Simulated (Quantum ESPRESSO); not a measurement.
# Monolayer MgCl2, strain +4 %: surface electronic structure, part 2 of 4

Aim: the bands that angle-resolved photoemission would see on monolayer MgCl2, strain +4 %, and the vacuum level.

Quantum ESPRESSO 7.5; DFT, PBEsol, plane waves, ultrasoft GBRV pseudopotentials, scalar-relativistic.

So far, gap on the k-mesh (eV): step 2 (relaxation) 5.18.

### 3. Self-consistent run

The self-consistent run comes first.

scf.in

```
&control
  calculation = 'scf'
  prefix = 'pes'
  outdir = './tmp'
  pseudo_dir = './pp'
  tprnfor = .true.
/
&system
  ibrav = 0
  nat = 3
  ntyp = 2
  ecutwfc = 40.0
  ecutrho = 200.0
  occupations = 'smearing'
  nbnd = 20
  smearing = 'fd'
  degauss = 0.00147
/
&electrons
  conv_thr = 1.8e-08
  mixing_beta = 0.3
  electron_maxstep = 120
  mixing_mode = 'local-TF'
/
ATOMIC_SPECIES
Cl 35.4500 cl_pbesol_v1.4.uspp.F.UPF
Mg 24.3050 mg_pbesol_v1.4.uspp.F.UPF
CELL_PARAMETERS angstrom
 4.090822400 0.000000000 0.000000000
 0.000000000 4.090822400 0.000000000
 0.000000000 0.000000000 17.661941630
ATOMIC_POSITIONS crystal
Cl 0.000000000 0.500000000 0.568668350
Mg 0.500000000 0.500000000 0.500000000
Cl 0.500000000 0.000000000 0.431331650
K_POINTS automatic
6 6 1 0 0 0
```

Command:

```sh
$ OMP_NUM_THREADS=1 mpirun -n 4 pw.x -nk 4 -in scf.in > scf.out
```

The program printed:

```text
[banner, memory and clock lines left out]
Program PWSCF v.7.5 starts

          URL

     Message from routine setup:
     using ibrav=0 with symmetry is DISCOURAGED, use correct ibrav instead

     G-vector sticks info

     bravais-lattice index     =            0
     lattice parameter (alat)  =       7.7305  a.u.
     unit-cell volume          =    1994.6022 (a.u.)^3
     number of atoms/cell      =            3
     number of atomic types    =            2
     number of electrons       =        24.00
     number of Kohn-Sham states=           20
     kinetic-energy cutoff     =      40.0000  Ry
     charge density cutoff     =     200.0000  Ry
     scf convergence threshold =      1.8E-08
     mixing beta               =       0.3000
     number of iterations used =            8  local-TF  mixing
     Exchange-correlation= SLA  PW   PSX  PSC
                           (   1   4  10   8   0   0   0)

     celldm(1)=   7.730534  celldm(2)=   0.000000  celldm(3)=   0.000000
     celldm(4)=   0.000000  celldm(5)=   0.000000  celldm(6)=   0.000000

     crystal axes: (cart. coord. in units of alat)
               a(1) = (   1.000000   0.000000   0.000000 )
               a(2) = (   0.000000   1.000000   0.000000 )
               a(3) = (   0.000000   0.000000   4.317455 )

     reciprocal axes: (cart. coord. in units 2 pi/alat)
               b(1) = (  1.000000  0.000000  0.000000 )
               b(2) = (  0.000000  1.000000  0.000000 )
               b(3) = (  0.000000  0.000000  0.231618 )

     PseudoPot. # 1 for Cl read from file:
     ./pp/cl_pbesol_v1.4.uspp.F.UPF
     Pseudo is Ultrasoft + core correction, Zval =  7.0
     Generated by new atomic code, or converted to UPF format
     Using radial grid of  909 points,  6 beta functions with:
                l(1) =   0
                l(2) =   0
                l(3) =   1
                l(4) =   1
                l(5) =   2
                l(6) =   2
     Q(r) pseudized with  8 coefficients,  rinner =    1.300   1.300   1.300
                                                       1.300   1.300

     PseudoPot. # 2 for Mg read from file:
     ./pp/mg_pbesol_v1.4.uspp.F.UPF
     Pseudo is Ultrasoft, Zval = 10.0
     Generated by new atomic code, or converted to UPF format
     Using radial grid of  821 points,  7 beta functions with:
                l(1) =   0
                l(2) =   0
                l(3) =   0
                l(4) =   1
                l(5) =   1
                l(6) =   2
                l(7) =   2
     Q(r) pseudized with  8 coefficients,  rinner =    1.200   1.200   1.200
                                                       1.200   1.200

     atomic species   valence    mass     pseudopotential
     Cl                7.00    35.45000     Cl( 1.00)
     Mg               10.00    24.30500     Mg( 1.00)

      8 Sym. Ops. (no inversion) found

   Cartesian axes

     site n.     atom                  positions (alat units)
         1        Cl     tau(   1) = (   0.0000000   0.5000000   2.4552000  )
         2        Mg     tau(   2) = (   0.5000000   0.5000000   2.1587275  )
         3        Cl     tau(   3) = (   0.5000000   0.0000000   1.8622550  )

     number of k points=    10  Fermi-Dirac smearing, width (Ry)=  0.0015
                       cart. coord. in units 2pi/alat
        k(    1) = (   0.0000000   0.0000000   0.0000000), wk =   0.0555556
        k(    2) = (   0.0000000   0.1666667   0.0000000), wk =   0.2222222
        k(    3) = (   0.0000000   0.3333333   0.0000000), wk =   0.2222222
        k(    4) = (   0.0000000  -0.5000000   0.0000000), wk =   0.1111111
        k(    5) = (   0.1666667   0.1666667   0.0000000), wk =   0.2222222
        k(    6) = (   0.1666667   0.3333333   0.0000000), wk =   0.4444444
        k(    7) = (   0.1666667  -0.5000000   0.0000000), wk =   0.2222222
        k(    8) = (   0.3333333   0.3333333   0.0000000), wk =   0.2222222
        k(    9) = (   0.3333333  -0.5000000   0.0000000), wk =   0.2222222
        k(   10) = (  -0.5000000  -0.5000000   0.0000000), wk =   0.0555556

     Dense  grid:    95347 G-vectors     FFT dimensions: (  36,  36, 160)

     Smooth grid:    68127 G-vectors     FFT dimensions: (  32,  32, 135)

     Initial potential from superposition of free atoms

     starting charge      23.6998, renormalised to      24.0000

     negative rho (up, down):  3.274E-02 0.000E+00
     Starting wfcs are   13 randomized atomic wfcs +    7 random wfcs

     per-process dynamical memory:    67.8 Mb

     Self-consistent Calculation

     iteration #  1     ecut=    40.00 Ry     beta= 0.30
     Davidson diagonalization with overlap
     ethr =  1.00E-02,  avg # of iterations =  7.5

     Threshold (ethr) on eigenvalues was too large:
     Diagonalizing with lowered threshold

     Davidson diagonalization with overlap
     ethr =  4.81E-04,  avg # of iterations =  3.1

     negative rho (up, down):  3.292E-02 0.000E+00

     total energy              =    -191.93353599 Ry
     estimated scf accuracy    <       0.11474185 Ry

     iteration #  2     ecut=    40.00 Ry     beta= 0.30
     Davidson diagonalization with overlap
     ethr =  4.78E-04,  avg # of iterations =  1.0

     negative rho (up, down):  3.340E-02 0.000E+00

     total energy              =    -191.89377630 Ry
     estimated scf accuracy    <       0.07557852 Ry

     iteration #  3     ecut=    40.00 Ry     beta= 0.30
     Davidson diagonalization with overlap
     ethr =  3.15E-04,  avg # of iterations =  2.9

     negative rho (up, down):  3.191E-02 0.000E+00

     total energy              =    -191.90446817 Ry
     estimated scf accuracy    <       0.00643593 Ry

     iteration #  4     ecut=    40.00 Ry     beta= 0.30
     Davidson diagonalization with overlap
     ethr =  2.68E-05,  avg # of iterations =  6.8

     negative rho (up, down):  2.984E-02 0.000E+00

     total energy              =    -191.90273989 Ry
     estimated scf accuracy    <       0.00335570 Ry

     iteration #  5     ecut=    40.00 Ry     beta= 0.30
     Davidson diagonalization with overlap
     ethr =  1.40E-05,  avg # of iterations =  2.6

     negative rho (up, down):  3.088E-02 0.000E+00

     total energy              =    -191.90307733 Ry
     estimated scf accuracy    <       0.00017958 Ry

     iteration #  6     ecut=    40.00 Ry     beta= 0.30
     Davidson diagonalization with overlap
     ethr =  7.48E-07,  avg # of iterations =  6.4

     negative rho (up, down):  3.301E-02 0.000E+00

     total energy              =    -191.90311578 Ry
     estimated scf accuracy    <       0.00008979 Ry

     iteration #  7     ecut=    40.00 Ry     beta= 0.30
     Davidson diagonalization with overlap
     ethr =  3.74E-07,  avg # of iterations =  4.7

     negative rho (up, down):  3.252E-02 0.000E+00

     total energy              =    -191.90311800 Ry
     estimated scf accuracy    <       0.00000999 Ry

     iteration #  8     ecut=    40.00 Ry     beta= 0.30
     Davidson diagonalization with overlap
     ethr =  4.16E-08,  avg # of iterations =  2.3

     negative rho (up, down):  3.124E-02 0.000E+00

     total energy              =    -191.90311036 Ry
     estimated scf accuracy    <       0.00000501 Ry

     iteration #  9     ecut=    40.00 Ry     beta= 0.30
     Davidson diagonalization with overlap
     ethr =  2.09E-08,  avg # of iterations =  4.3

     negative rho (up, down):  3.097E-02 0.000E+00

     total energy              =    -191.90310472 Ry
     estimated scf accuracy    <       0.00000142 Ry

     iteration # 10     ecut=    40.00 Ry     beta= 0.30
     Davidson diagonalization with overlap
     ethr =  5.92E-09,  avg # of iterations =  6.2

     negative rho (up, down):  3.085E-02 0.000E+00

     total energy              =    -191.90310405 Ry
     estimated scf accuracy    <       0.00000023 Ry

     iteration # 11     ecut=    40.00 Ry     beta= 0.30
     Davidson diagonalization with overlap
     ethr =  9.38E-10,  avg # of iterations =  4.1

     negative rho (up, down):  3.076E-02 0.000E+00

     total energy              =    -191.90310399 Ry
     estimated scf accuracy    <       0.00000004 Ry

     iteration # 12     ecut=    40.00 Ry     beta= 0.30
     Davidson diagonalization with overlap
     ethr =  1.50E-10,  avg # of iterations =  1.5

     negative rho (up, down):  3.071E-02 0.000E+00

     End of self-consistent calculation

          k = 0.0000 0.0000 0.0000 (  8507 PWs)   bands (ev):

   -78.8655 -45.8553 -45.8118 -45.8118 -18.5994 -18.1948  -7.2464  -7.1434
    -7.1434  -6.2601  -5.7847  -5.7847  -0.5626   0.7613   2.0197   2.1455
     2.7701   3.5263   4.0300   5.0977

          k = 0.0000 0.1667 0.0000 (  8515 PWs)   bands (ev):

   -78.8655 -45.8552 -45.8121 -45.8118 -18.5527 -18.1994  -7.6045  -7.1082
    -7.0913  -6.2776  -5.8705  -5.7778  -0.1169   1.0707   2.2612   2.3715
     3.0079   3.7219   4.1607   4.7487

          k = 0.0000 0.3333 0.0000 (  8542 PWs)   bands (ev):

   -78.8655 -45.8552 -45.8128 -45.8117 -18.4387 -18.2279  -8.1328  -7.1222
    -7.0346  -6.3669  -5.9300  -5.7664   0.5883   1.8749   2.9169   3.0150
     3.4339   3.9145   4.1934   4.5358

          k = 0.0000-0.5000 0.0000 (  8536 PWs)   bands (ev):

   -78.8655 -45.8551 -45.8131 -45.8117 -18.3381 -18.2850  -8.3584  -7.1921
    -6.9959  -6.3487  -5.9656  -5.7620   0.8470   2.8771   2.8786   3.3416
     3.9163   3.9190   4.2453   4.3258

          k = 0.1667 0.1667 0.0000 (  8505 PWs)   bands (ev):

   -78.8655 -45.8552 -45.8121 -45.8121 -18.5090 -18.2009  -7.7160  -7.3194
    -6.9978  -6.2836  -6.0292  -5.7418   0.3540   1.3890   2.4775   2.5845
     3.1579   3.9253   4.0752   4.5207

          k = 0.1667 0.3333 0.0000 (  8547 PWs)   bands (ev):

   -78.8655 -45.8551 -45.8128 -45.8121 -18.4033 -18.2207  -8.1538  -7.2737
    -7.0144  -6.3795  -6.1300  -5.7494   1.1409   2.0717   2.8692   3.0598
     3.4515   3.8486   4.2140   4.5009

          k = 0.1667-0.5000 0.0000 (  8544 PWs)   bands (ev):

   -78.8655 -45.8551 -45.8131 -45.8121 -18.3103 -18.2700  -8.3683  -7.1826
    -7.1165  -6.3703  -6.1546  -5.7762   1.4912   2.4412   2.5847   3.5275
     3.9967   4.0228   4.4462   4.4945

          k = 0.3333 0.3333 0.0000 (  8487 PWs)   bands (ev):

   -78.8655 -45.8550 -45.8127 -45.8127 -18.3217 -18.2157  -8.3413  -7.3959
    -6.9337  -6.4553  -6.3750  -5.8022   1.7091   2.2233   2.7480   3.1890
     3.9535   4.3386   4.4135   4.6493

          k = 0.3333-0.5000 0.0000 (  8516 PWs)   bands (ev):

   -78.8655 -45.8550 -45.8131 -45.8127 -18.2535 -18.2398  -8.4897  -7.3525
    -6.9639  -6.4534  -6.4482  -5.8614   1.7969   1.8695   2.7020   3.9915
     4.1857   4.6411   4.8818   5.2542

          k =-0.5000-0.5000 0.0000 (  8480 PWs)   bands (ev):

   -78.8655 -45.8550 -45.8130 -45.8130 -18.2245 -18.2245  -8.6006  -7.3406
    -6.9195  -6.5192  -6.5192  -5.9361   1.5728   1.5728   2.8611   4.2957
     4.6219   5.2224   5.6808   6.0654

     the Fermi energy is    -4.4009 ev

!    total energy              =    -191.90310395 Ry
     estimated scf accuracy    <       0.00000001 Ry
     smearing contrib. (-TS)   =       0.00000000 Ry
     internal energy E=F+TS    =    -191.90310395 Ry

     The total energy is F=E-TS. E is the sum of the following terms:
     one-electron contribution =    -560.92434176 Ry
     hartree contribution      =     277.58974386 Ry
     xc contribution           =     -35.35877326 Ry
     ewald contribution        =     126.79026722 Ry

     convergence has been achieved in  12 iterations

     negative rho (up, down):  3.071E-02 0.000E+00

     Forces acting on atoms (cartesian axes, Ry/au):

     atom    1 type  1   force =     0.00000000    0.00000000    0.00067606
     atom    2 type  2   force =     0.00000000    0.00000000    0.00000000
     atom    3 type  1   force =     0.00000000    0.00000000   -0.00067606

     Total force =     0.000956     Total SCF correction =     0.000010

     XML data file, charge density, pseudopotentials, collected wavefunctions

                                        0.00s GPU  (     193 calls)
```

It took 19 s on 4 MPI ranks of Arm Neoverse V2, shared host.

This step gave:

* free energy: -2610.9747 eV
* Fermi energy: -4.401 eV

### 4. Planar potential and vacuum level

pp.x writes the bare plus Hartree potential and average.x takes its planar mean, whose flat part in the vacuum is the vacuum level.

pp.in

```
&inputpp
  prefix = 'pes'
  outdir = './tmp'
  filplot = 'v.dat'
  plot_num = 11
/
```

average.in

```
1
v.dat
1.0
400
3
3.779
```

Command:

```sh
$ OMP_NUM_THREADS=1 pp.x -in pp.in > pp.out
$ OMP_NUM_THREADS=1 average.x < average.in > average.out
```

The program printed:

```text
[banner, memory and clock lines left out]
Program POST-PROC v.7.5 starts

          URL

     ./tmp/pes.save/

     IMPORTANT: XC functional enforced from input :
     Exchange-correlation= PBESOL
                           (   1   4  10   8   0   0   0)
     Any further DFT definition will be discarded
     Please, verify this is what you really want

     G-vector sticks info

     negative rho (up, down):  3.071E-02 0.000E+00

     Calling punch_plot, plot_num =  11
     Writing data to file  v.dat
     Message from routine chdens:
     namelist plot not found or invalid, exiting
```

Run time: 2.1 s. Hardware: 1 MPI rank.

Numbers from this step:

- ionisation potential, upper face: 8.013 eV
- upper vacuum level less the lowest empty level (Kohn–Sham affinity): 2.834 eV
- ionisation potential, lower face: 8.013 eV

From the valence-band maximum. Planar mean, electrostatic potential against z:

```
z (Å)  planar mean, electrostatic potential (eV)
    0                                       8.01
    1                                       8.01
    2                                       8.01
    3                                       8.01
    4                                       8.01
    5                                       8.01
    6                                       7.89
    7                                       4.47
    8                                      -1.38
    9                                     -0.782
   10                                      -4.20
   11                                       6.86
   12                                       7.97
   13                                       8.01
   14                                       8.01
   15                                       8.01
   16                                       8.01
   17                                       8.01
```

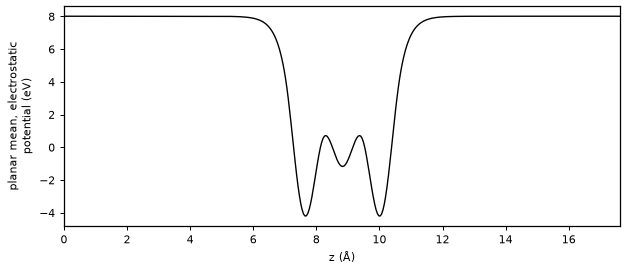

Planar mean, electrostatic potential, plotted against z.

(Continued in part 3 of 4.)

[Logs are printed without paths, hosts, clocks, repeated set-up lines and the standing remarks that a program may print on its own settings, such as how far it seeks lower states.]

[Hosts, paths, dates, database ids (printed as entryN), source tags and the programs' standing remarks are cut or masked in the printed files.]

[Maps of the electrostatic potential energy from the unnamed code leave out the sawtooth potential of an applied field or a dipole correction, so their vacuum need not be flat; work functions include it.]
